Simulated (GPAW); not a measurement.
# RbBr with and without local fields

RbBr (space group Fm3̄m, No. 225), a = 6.854 Å. The response was computed with PBE in GPAW, in the random-phase approximation with local fields, on a mesh of 9 × 9 × 9 k-points, with Lorentzian lines of 0.30 eV full width, widened afterwards by a Gaussian of 0.42 eV to dampen the ripples of the k-mesh.

The dashed curve comes from the same bands and matrix elements, but takes the inner field as uniform.

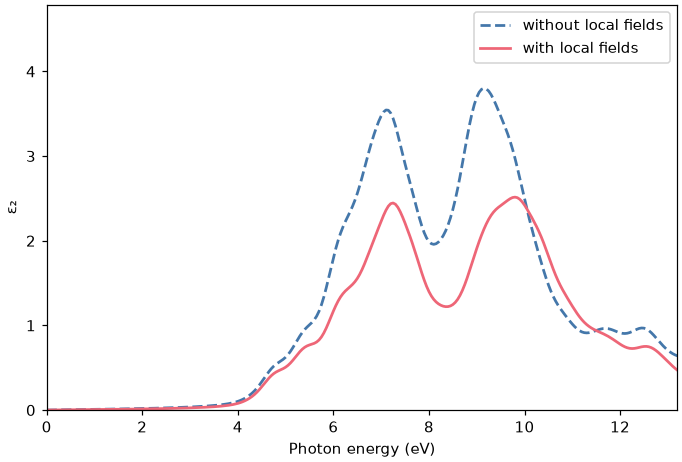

Local fields take the electrons' dielectric constant ε∞ from 2.81 to 2.35, a change of −16.3 %. Over the range shown they shrink the area under ε₂ by 26 %.

Small bumps, above all near the onset, can be left over from the k-mesh. The attraction between electron and hole is left out; with a gap this wide it binds excitons that shape the first part of a measured spectrum. PBE as a rule gives too small a gap, so direct absorption probably starts at a higher energy in the real crystal.

Measured cost of this study's runs, whether or not they are used above (GPAW, PBE, RbBr, 2 atoms, cutoff 500 eV), all on 1 thread of Arm Neoverse V1, shared host:

| run | k-mesh | local-field cutoff | wall time |
| --- | --- | --- | --- |
| SCF | 6×6×6 | – | 5.8 s |
| states at fixed density | 9×9×9 | – | 2.8 min |
| dielectric function | 9×9×9 | 50 eV | 15 s |

Each time is that of one step. Some steps read the files of earlier runs, which need not all be listed here.
